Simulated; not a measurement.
## Preparing SnO2 (P4_2/mnm) as a host crystal

Aim: the runs on the perfect crystal SnO2 (P4_2/mnm) that a defect calculation needs first.

Method: plane-wave PAW DFT, PBEsol; relaxation of the host's cell and atoms, in the first sound run; inputs show where later runs differ.

## Step 1: The starting structure

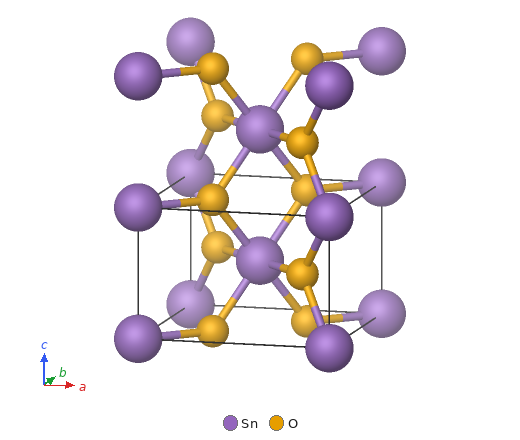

Start, viewed slightly off an axis; tin purple, oxygen orange. 1×1×2 cells are drawn. Some periodic images of atoms are drawn too.

## Step 2: Host cell relaxation

Cell and atoms are relaxed together, until forces and stress fall under their thresholds.

cell/input.yaml

```yaml
crystal:
  lattice:
    - [4.764818, 0.0, 0.0]
    - [0.0, 4.764818, 0.0]
    - [0.0, 0.0, 3.2074998]
  atoms:
    - { symbol: Sn, position: [0.5, 0.5, 0.5] }
    - { symbol: Sn, position: [0.0, 0.0, 0.0] }
    - { symbol: O, position: [0.1940277, 0.8059723, 0.5] }
    - { symbol: O, position: [0.8059723, 0.1940277, 0.5] }
    - { symbol: O, position: [0.3059723, 0.3059723, 0.0] }
    - { symbol: O, position: [0.6940277, 0.6940277, 0.0] }
basis:
  ecutwfc: 420
  xc_grid: 2
hamiltonian:
  xc: pbesol
kpoints:
  mp_grid: { grid: [6, 6, 9] }
scf:
  occupations: { method: fixed }
  max_iter: 100
relax:
  f_tol: 0.005
  max_steps: 60
  cell: {}
output:
  forces: true
  stress: true
checkpoint:
  write: "../cell.run"
  compress: false
  write_wavefunctions: false
  write_every: 100000
```

Run with:

```
dft run input.yaml --threads 32 --pin off --max-ram 131891MiB --backend cpu --events-out ev --progress --plain --runs-dir out
```

Numbers of over 12 decimals in the logs are rounded to 6 here.

Output:

```text
[... repeated set-up lines and file paths are left out, and long positions are rounded to six places ...]
Engine: dft, aarch64-unknown-linux-gnu
Pseudopotentials: kind: paw
Pseudopotential: Sn, paw, valence charge 14, recommended cutoff 420 eV (normal), Sn.paw
Pseudopotential: O, paw, valence charge 6, recommended cutoff 420 eV (normal), O.paw
Functional definition: PBEsol
  exchange = pbesol_x
  correlation = pbesol_c
Crystal: 6 atoms, lattice volume = 72.821 Å³
Basis set: ecut = 420 eV, 1435 PW (Γ), exchange–correlation on 64×64×48 points (8 copies of the dense FFT grid, shifted against one another)
Bands: 32, of which v1, the nominal top of the filled ones, is band 26 counted from 1 (25 counted from 0)
Symmetry: 16 space group operations
Space group: P42/mnm (ITA 136), of the structure as read, at distance tolerance 4.2e-5 Å
k-points: 50 of 324
Non-local potential: Sn, projectors of the file, l = 0: 2, l = 1: 2, l = 2: 2, l = 3: 2
Non-local potential: O, projectors of the file, l = 0: 2, l = 1: 2, l = 2: 1
PAW form: soft (Blöchl's): semilocal exchange-correlation on the pseudo side does not see the compensation charge
PAW frozen core: Sn, regenerated for the run's functional, and the local potential with it (the file was generated under x = pbe(κ = 0.804, μ = 0.219515), c = pbe(β = 0.066725))
PAW frozen core: O, regenerated for the run's functional, and the local potential with it (the file was generated under x = pbe(κ = 0.804, μ = 0.219515), c = pbe(β = 0.066725))
PAW one-centre angular grid: Sn, 590 points (default); XC on 64 Gauss nodes
PAW one-centre angular grid: O, 110 points (default); XC on 64 Gauss nodes
Initial density: superposition of atomic densities (neutral atoms: chi_scale 0, normalization atom), corrected by the library's trained network
Initial wavefunctions: pseudopotential atomic-orbital guess
Functional: x = pbesol(κ = 0.804, μ = 0.123457), c = pbesol(β = 0.046)
SCF iter   1: F=—  HF=-14143.109314 eV  |Δ(HF+E_count)|=         —  Δρ=1.61e-2  dr2=1.51e-1  Hψ=6013
preconditioner: auto → Resta (q_TF=auto, 2.579 Å⁻¹)  ε∞=3.6  [insulator: Δε(μ)=0.812 eV  Ē_g=19.400 eV  n_scr=18 (ndim 8)  ℏωp=31.4 eV  f_vac=0.030  ε∞_Penn≈3.6]
SCF iter   2: F=—  HF=-14143.067238 eV  |Δ(HF+E_count)|=   4.21e-2  Δρ=2.51e-3  dr2=2.18e-3  Hψ=2567
SCF iter   3: F=—  HF=-14143.067198 eV  |Δ(HF+E_count)|=   3.94e-5  Δρ=1.22e-3  dr2=6.18e-4  Hψ=2912
automatic band count: iteration 3 solves 31 bands in place of 32: the levels show a gap, and the empty bands left out lie too high to hold charge; the band table lists the bands solved (type scf.n_extra_bands for more)
SCF iter   4: F=—  HF=-14143.067268 eV  |Δ(HF+E_count)|=   7.00e-5  Δρ=4.70e-4  dr2=1.28e-4  Hψ=1512
SCF iter   5: F=—  HF=-14143.067274 eV  |Δ(HF+E_count)|=   5.58e-6  Δρ=8.86e-5  dr2=6.79e-6  Hψ=3089
SCF iter   6: F=—  HF=-14143.067241 eV  |Δ(HF+E_count)|=   3.32e-5  Δρ=1.74e-5  dr2=1.49e-7  Hψ=2782
SCF iter   7: F=-14143.067241 eV  HF=-14143.067241 eV  |Δ(HF+E_count)|=   3.76e-8  Δρ=3.21e-6  dr2=7.16e-9  Hψ=5393
SCF 1 converged in 7 iterations: F = -14143.067241 eV  dr2 = 7.16e-9
  greatest PAW one-centre occupation: 0.996 electrons in one spin orbital (limit 2), on the Sn atom at site 1 (counted from 0), in its partial waves of l = 2
relax step   1: F+E_penalty+E_count = -14143.06724058 eV  Δ(F+E_penalty+E_count) = +0.000e0 eV  max|allowed force component| = 2.288e-2 eV/Å  Δτ_max = 0.0000 Å  P = +0.610 GPa  Ω = 72.821 Å³  (7 SCF iters, dr2 threshold 1.00e-7 eV, accepted)
[... the SCF cycles and remarks between the steps are left out from here to the last step ...]
relax step   2: F+E_penalty+E_count = -14143.06661809 eV  Δ(F+E_penalty+E_count) = +6.225e-4 eV  max|allowed force component| = 5.690e-3 eV/Å  Δτ_max = 0.0026 Å  P = +0.014 GPa  Ω = 73.025 Å³  energy of the carried Pulay correction = -1.116e-3 eV  (4 SCF iters, dr2 threshold 6.00e-7 eV, accepted)
relax step   3: F+E_penalty+E_count = -14143.06660778 eV  Δ(F+E_penalty+E_count) = +1.031e-5 eV  max|allowed force component| = 4.605e-3 eV/Å  Δτ_max = 0.0008 Å  P = -0.009 GPa  Ω = 73.041 Å³  energy of the carried Pulay correction = -1.207e-3 eV  (3 SCF iters, dr2 threshold 1.01e-7 eV, accepted)
relax step   4: F+E_penalty+E_count = -14143.06660366 eV  Δ(F+E_penalty+E_count) = +4.115e-6 eV  max|allowed force component| = 2.573e-3 eV/Å  Δτ_max = 0.0001 Å  P = -0.003 GPa  Ω = 73.043 Å³  energy of the carried Pulay correction = -1.217e-3 eV  (4 SCF iters, dr2 threshold 1.02e-8 eV, accepted)
Initial wavefunctions: pseudopotential atomic-orbital guess (no wavefunctions were taken with the density)
iter 1 solved again at ethr=2.21e-8 eV; its pass at ethr=3.10e-3 eV (dr2=1.15e-5 eV) is discarded
SCF iter   1: F=—  HF=-14143.067704 eV  |Δ(HF+E_count)|=         —  Δρ=6.40e-5  dr2=1.15e-7  Hψ=10591
SCF iter   2: F=—  HF=-14143.067673 eV  |Δ(HF+E_count)|=   3.13e-5  Δρ=3.22e-5  dr2=3.01e-8  Hψ=2315
SCF iter   3: F=—  HF=-14143.067677 eV  |Δ(HF+E_count)|=   4.01e-6  Δρ=5.65e-6  dr2=2.35e-9  Hψ=2062
SCF iter   4: F=-14143.067677 eV  HF=-14143.067677 eV  |Δ(HF+E_count)|=   1.02e-7  Δρ=3.75e-7  dr2=2.54e-11  Hψ=7250
SCF 5 converged in 4 iterations: F = -14143.067677 eV  dr2 = 2.54e-11
relax step   5: F+E_penalty+E_count = -14143.06767686 eV  Δ(F+E_penalty+E_count) = -1.073e-3 eV  max|allowed force component| = 2.572e-3 eV/Å  Δτ_max = 0.0000 Å  P = +0.022 GPa  Ω = 73.043 Å³  stress off target by 4.25e-2 GPa  SCF on the basis re-selected at this cell (its energy is not comparable with the rows above)  (4 SCF iters)
basis re-selected at this cell: Δ(F+E_penalty+E_count) = -1.073e-3 eV, ΔP = +0.025 GPa vs the last step (what re-selecting the basis moved, of the pressure what is left beyond the Pulay correction that the steps carried, after the strain that the cell walked [...]
SCF converged after 4 iterations
Free energy (F): -14143.067677 eV
Harris-Foulkes:  -14143.067677 eV  (|F-HF|=1.73e-10)
Internal energy: -14143.067677 eV  (E = F + TS)
E sigma→0 (E₀):  -14143.067677 eV
Fermi energy:    9.089902 eV
--- Per-component energies (eV) ---
  E_band       = -136.272552
  E_kinetic    = 1079.363245
  E_local      = -2894.343499  (includes V_loc(G=0)·N_el)
  E_nonlocal   = 139.012399
  E_hartree    = 1494.767304
  E_xc         = -1043.558699
  E_vxc        = -561.546430  (∫ρ·V_xc dr)
  E_paw        = -8763.195281  (= ΣΔE_a)
  E_vpaw       = -888.302774  (= ΣTr[D̂ρ^β])
  E_aug_tail   = 0.009917  (compensation charges beyond the density's cutoff)
  E_ewald      = -4155.833894
  E_core_change = 0.710831  (= ΣΔE_core)
  E_smearing   = -0.000000  (= −TS)
  E_closure    = 0.000000  (closes the sum)
  Σ components = -14143.067677   (vs F -14143.067677, Δ=0.00e0)
--- Forces (eV/Å), atoms counted from 1 ---
  atom   1  Sn     0.00000000     0.00000000     0.00000000
  atom   2  Sn     0.00000000    -0.00000000     0.00000000
  atom   3  O     -0.00257189     0.00257189     0.00000000
  atom   4  O      0.00257189    -0.00257189     0.00000000
  atom   5  O      0.00257189     0.00257189     0.00000000
  atom   6  O     -0.00257189    -0.00257189     0.00000000
  max |Σ_I F_I| component: 0.00e0 eV/Å
--- Stress (GPa, compression-positive) ---
        0.042488       0.000000       0.000000
        0.000000       0.042488       0.000000
        0.000000       0.000000      -0.018821
  P = ⅓ Tr σ = 0.0221 GPa (0.221 kbar)
--- Relaxed structure (4 steps of the walk, 4 accepted, 1 SCFs on fresh bases) ---
  F+E_penalty+E_count = -14143.06767686 eV   max|allowed force component| = 2.572e-3 eV/Å   (the final SCF, on the basis selected at the relaxed cell)
  cell:  # Å, volume = 73.0431 Å³
    - [4.768401, 0.0, 0.0]
    - [0, 4.768401, 0.0]
    - [0.0, 0.0, 3.212428]
  atoms:
    - { symbol: Sn, position: [0.5, 0.5, 0.5] }
    - { symbol: Sn, position: [0, 0, 0.0] }
    - { symbol: O, position: [0.193746, 0.806254, 0.5] }
    - { symbol: O, position: [0.806254, 0.193746, 0.5] }
    - { symbol: O, position: [0.306254, 0.306254, 0.0] }
    - { symbol: O, position: [0.693746, 0.693746, 0.0] }
```

It took 1.4 s on 32 threads of Arm Neoverse V2, shared host; peak memory 0.42 GiB.

Relaxation path:

| step | energy less that of the first step (eV) | largest force component (eV/Å) | pressure (GPa) | volume (Å³) |
| --- | --- | --- | --- | --- |
| 1 | 0.0000 | 0.0229 | 0.61 | 72.82 |
| 2 | 0.0006 | 0.0057 | 0.01 | 73.02 |
| 3 | 0.0006 | 0.0046 | -0.01 | 73.04 |
| 4 | 0.0006 | 0.0026 | 0.00 | 73.04 |
| 5* | -0.0004 | 0.0026 | 0.02 | 73.04 |

Relaxation steps marked * repeat the geometry before them on a plane-wave basis chosen anew for their cell, so energy and pressure can jump there.

Forces are held to the 16 operations that the run works with; a distortion that breaks them can't arise in this run.

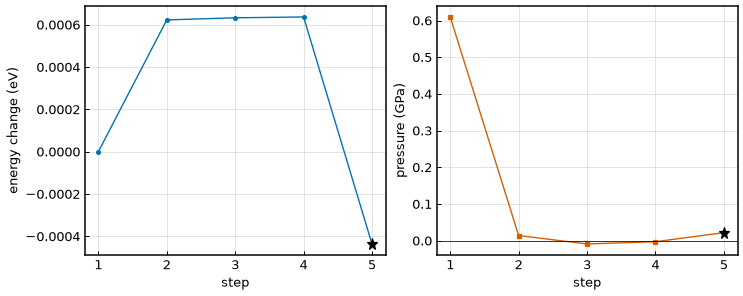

Energy and pressure along the relaxation. Stars mark steps on a basis chosen anew.

| conventional cell, symmetrised | before | after | change |
| --- | --- | --- | --- |
| a (Å) | 4.765 | 4.768 | +0.1 % |
| b (Å) | 4.765 | 4.768 | +0.1 % |
| c (Å) | 3.207 | 3.212 | +0.2 % |
| volume (Å³/atom) | 12.14 | 12.17 | +0.3 % |

This step gave:

* pressure: 0.02205 GPa

## Step 3: Dielectric tensors of the host

The response to a uniform electric field gives the electronic dielectric tensor.

This step: plane-wave PAW DFPT, PBEsol; dielectric tensors, Born charges and zone-centre modes of the host.

eps/input.yaml

```yaml
crystal:
  lattice:
    - [4.7684009395, 0.0, 0.0]
    - [0.0, 4.7684009395, 0.0]
    - [0.0, 0.0, 3.2124282145]
  atoms:
    - { symbol: Sn, position: [0.5, 0.5, 0.5] }
    - { symbol: Sn, position: [0.0, 0.0, 0.0] }
    - { symbol: O, position: [0.1937458314, 0.8062541686, 0.5] }
    - { symbol: O, position: [0.8062541686, 0.1937458314, 0.5] }
    - { symbol: O, position: [0.3062541686, 0.3062541686, 0.0] }
    - { symbol: O, position: [0.6937458314, 0.6937458314, 0.0] }
basis:
  ecutwfc: 420
hamiltonian:
  xc: pbesol
kpoints:
  mp_grid: { grid: [5, 5, 7] }
scf:
  occupations: { method: fixed }
  max_iter: 100
phonons:
  method: dfpt
  dielectric: true
  rigid_motions: translations
```

Output:

```text
[...]
Crystal: 6 atoms, lattice volume = 73.043 Å³
Basis set: ecut = 420 eV, 1435 PW (Γ), exchange–correlation on 64×64×48 points (8 copies of the dense FFT grid, shifted against one another)
Bands: 32, of which v1, the nominal top of the filled ones, is band 26 counted from 1 (25 counted from 0)
Symmetry: 16 space group operations
k-points: 88 of 175 (irreducible under 1 space group operation, time reversal used)
[...]
SCF iter   1: F=—  HF=-14143.109907 eV  |Δ(HF+E_count)|=         —  Δρ=1.61e-2  dr2=1.51e-1  Hψ=10634
[...]
SCF iter   2: F=—  HF=-14143.067644 eV  |Δ(HF+E_count)|=   4.23e-2  Δρ=2.53e-3  dr2=2.20e-3  Hψ=4537
[...]
SCF iter   9: F=-14143.067618 eV  HF=-14143.067618 eV  |Δ(HF+E_count)|=  2.00e-11  Δρ=6.34e-8  dr2=3.97e-12  Hψ=18052
SCF 1 converged in 9 iterations: F = -14143.067618 eV  dr2 = 3.97e-12
[...]
NSCF: frozen V_eff on 7 k-points
DFPT response loops at Γ: preconditioner auto → Resta (q_TF=auto, 2.578 Å⁻¹)  ε∞=8.1 (no band partly filled); β = 1.00, the filter's whole step (`scf.mixing.beta` (0.50) is not read by the response loops at its default; [...]
── the response to a field inside a basis, on 8×8×12 k-points: an SCF that follows is theirs, and a resumed run solves both again ──
Bands: 27, of which v1, the nominal top of the filled ones, is band 26 counted from 1 (25 counted from 0)
k-points: 60 of 768
[...]
Eigensolver: Dense (60 Hₖ)
SCF iter   1: F=—  HF=-14143.032661 eV  |Δ(HF+E_count)|=         —  Δρ=4.61e-4  dr2=3.35e-5
[...]
SCF iter   4: F=-14143.032656 eV  HF=-14143.032656 eV  |Δ(HF+E_count)|=   3.85e-8  Δρ=6.58e-6  dr2=3.42e-8
SCF 1 converged in 4 iterations: F = -14143.032656 eV  dr2 = 3.42e-8
[...]
WARN: field response: ε∞ stands inside a basis, on 8×8×12 points; [...]
SCF converged after 9 iterations
Free energy (F): -14143.067618 eV
[...]
Internal energy: -14143.067618 eV  (E = F + TS)
E sigma→0 (E₀):  -14143.067618 eV
Fermi energy:    9.090080 eV
[...]
--- Band table (eV; the first three rows and the last of 88) ---
[...]
--- Phonons (Γ-DFPT): 4 representative perturbations + reference, on 88 of 175 k-points (Σ response iterations 14) ---
  k mesh reduced under 1 symmetry operation, with k and −k counted as one. Each operation leaves every solved perturbation unchanged. A smaller set is not considered because the run solves the response to a homogeneous field
  ASR residual: 2.469e-5 → 0.000e0 eV/Å²; symmetrization residual: 5.868e-6 eV/Å²
  ASR residual per site (eV/Å²): 2.47e-5 2.47e-5 1.16e-5 1.16e-5 1.16e-5 1.16e-5
  Γ frequencies (cm⁻¹): 0.00 0.00 0.00 103.77 143.27 219.68 219.68 271.69 271.69 341.97 447.60 453.96 453.96 545.11 576.00 576.00 607.89 733.21
  ε∞ (high-frequency dielectric tensor):
        4.594096     0.000000     0.000000
        0.000000     4.594096     0.000000
        0.000000     0.000000     4.901033
  ε⁰ (static dielectric tensor: ions relaxed, cell fixed):
       13.485519     0.000000    -0.000000
        0.000000    13.485519     0.000000
       -0.000000     0.000000    10.423573
  ε⁰ − ε∞ (ionic part):
        8.891423     0.000000    -0.000000
        0.000000     8.891423     0.000000
       -0.000000     0.000000     5.522540
  softest optical mode at Γ: 103.77 cm⁻¹; the repairs (sum rule, projections) moved no ω² at Γ by more than (1.43 cm⁻¹)²
  Born effective charges Z* (e; rows j = field, columns β = displacement):
    site 0:
         4.13814   -0.49338    0.00000
        -0.49338    4.13814    0.00000
         0.00000    0.00000    4.54942
    site 1:
         4.13814    0.49338    0.00000
         0.49338    4.13814    0.00000
         0.00000    0.00000    4.54942
    site 2:
        -2.06907    0.76198    0.00000
         0.76198   -2.06907    0.00000
         0.00000    0.00000   -2.27471
    site 3:
        -2.06907    0.76198    0.00000
         0.76198   -2.06907    0.00000
         0.00000    0.00000   -2.27471
    site 4:
        -2.06907   -0.76198    0.00000
        -0.76198   -2.06907    0.00000
         0.00000    0.00000   -2.27471
    site 5:
        -2.06907   -0.76198    0.00000
        -0.76198   -2.06907    0.00000
         0.00000    0.00000   -2.27471
  Z* charge neutrality: 9.597e-3 e pre-enforcement
  solved inside a basis spanned on kpoints, on 8×8×12 k-points, its susceptibility summed on 10×10×14: ε∞ is read to err by 2.3e-2, Z* by 3.1e-2 e (field_mesh: kpoints solves on kpoints); Z* is corrected for what the basis lacks
  optical modes at Γ without the LO–TO term, one row a degenerate level:
      ω (cm⁻¹)  modes    IR ((D/Å)²/amu)
        103.77      1             0.0000
        143.27      1             0.0000
        219.68      2            19.6878
        271.69      2             4.8095
        341.97      1             0.0000
        447.60      1            37.8906
        453.96      2             0.0000
        545.11      1             0.0000
        576.00      2            45.0889
        607.89      1             0.0000
        733.21      1             0.0000
  optical modes at Γ + LO–TO along q̂ = [1.0000, 0.0000, 0.0000]:
      ω (cm⁻¹)  modes    IR ((D/Å)²/amu)
        103.77      1             0.0000
        143.27      1             0.0000
[...]
optical modes at Γ + LO–TO along q̂ = [0.0000, 1.0000, 0.0000]:
      ω (cm⁻¹)  modes    IR ((D/Å)²/amu)
[...]
733.21      1             0.0000
  optical modes at Γ + LO–TO along q̂ = [0.0000, 0.0000, 1.0000]:
      ω (cm⁻¹)  modes    IR ((D/Å)²/amu)
        103.77      1             0.0000
        143.27      1             0.0000
        219.68      2            19.6878
        271.69      2             4.8095
        341.97      1             0.0000
        453.96      2             0.0000
        545.11      1             0.0000
        576.00      2            45.0889
        607.89      1             0.0000
        652.76      1            37.8906
        733.21      1             0.0000
```

It took 12 s on 32 threads; peak memory 1.3 GiB.

The column dr2 measures how far the density is from self-consistency, as an energy; F and HF (Harris–Foulkes) agree once it is small.

Electronic dielectric tensor:

```
4.59 0.00 0.00
0.00 4.59 0.00
0.00 0.00 4.90
```

Static dielectric tensor:

```
13.49  0.00  0.00
 0.00 13.49  0.00
 0.00  0.00 10.42
```

The principal values of the electronic dielectric tensor are 4.59, 4.59 and 4.90. The principal values of the static dielectric tensor are 10.42, 13.49 and 13.49.

[end of part 1 of 2]

[Logs are printed without paths, hosts, clocks, repeated set-up lines and the standing remarks that a program may print on its own settings, such as how far it seeks lower states.]

[Hosts, paths, dates, database ids (printed as entryN), source tags and the programs' standing remarks are cut or masked in the printed files.]

[Runs of the host that timed out are not shown.]

[For some hosts the program warned that the k-mesh of the response run may be too coarse for force constants and the static dielectric constant; such warnings are not always shown.]
